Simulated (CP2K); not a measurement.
System: WC, space group Fm-3m (No. 225).

Structure:
```
CELL_PARAMETERS angstrom
3.10092 0.00000 0.00000
1.55046 2.68548 0.00000
1.55046 0.89516 2.53189
ATOMIC_POSITIONS crystal
W 0.00000 0.00000 0.00000
C 0.50000 0.50000 0.50000
```

Calculation (CP2K 2026.2): DFT in Gaussian orbitals with a plane-wave density, no spin polarisation; energies at scaled volumes of the given cell, shape and fractions fixed, counted from the fit's minimum, third-order Birch-Murnaghan fit. Level: PBEsol.

k mesh 10×10×10; occupations Fermi–Dirac; smearing width 0.05 eV; potentials GTH PBE with UZH TZVP basis; density cutoff 6123 eV; program settings ngrids 4, basis sets W TZVP-MOLOPT-PBE-GTH-q14, basis sets C TZVP-MOLOPT-PBE-GTH-q4, cutoff ry 450 Ry, rel cutoff ry 60 Ry.

What does the calculation give for the energy against volume? The volume takes the values 9.91, 10.12, 10.33, 10.54, 10.75, 10.96, 11.17 Å³/atom.

A third-order Birch–Murnaghan fit gives V0 = 10.21 Å³/atom, B0 = 389 GPa and B′ = 4.3. The energy is 11.28 meV/atom at volume 9.91 Å³/atom and 94.39 meV/atom at 11.17 Å³/atom; the lowest computed point is at volume 10.12 Å³/atom (0.96 meV/atom), and no other minimum shows.

```json
{"volume (Å³/atom)": "9.91", "energy (meV/atom)": "11.28"}
{"volume (Å³/atom)": "10.12", "energy (meV/atom)": "0.96"}
{"volume (Å³/atom)": "10.33", "energy (meV/atom)": "1.73"}
{"volume (Å³/atom)": "10.54", "energy (meV/atom)": "12.43"}
{"volume (Å³/atom)": "10.75", "energy (meV/atom)": "32.04"}
{"volume (Å³/atom)": "10.96", "energy (meV/atom)": "59.65"}
{"volume (Å³/atom)": "11.17", "energy (meV/atom)": "94.39"}
```

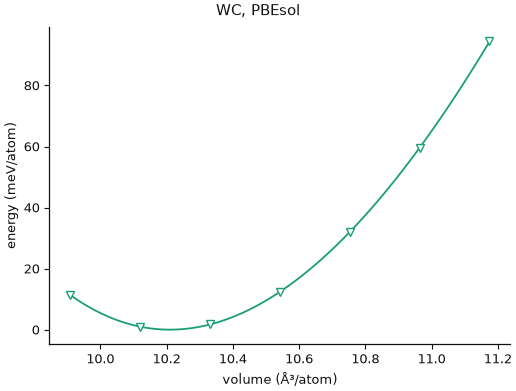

The PBEsol equation of state behind this (2 atoms in its input) took 13 min of wall time on one thread of Intel Xeon 6975P-C (Granite Rapids). The host was shared, so the time is rough.
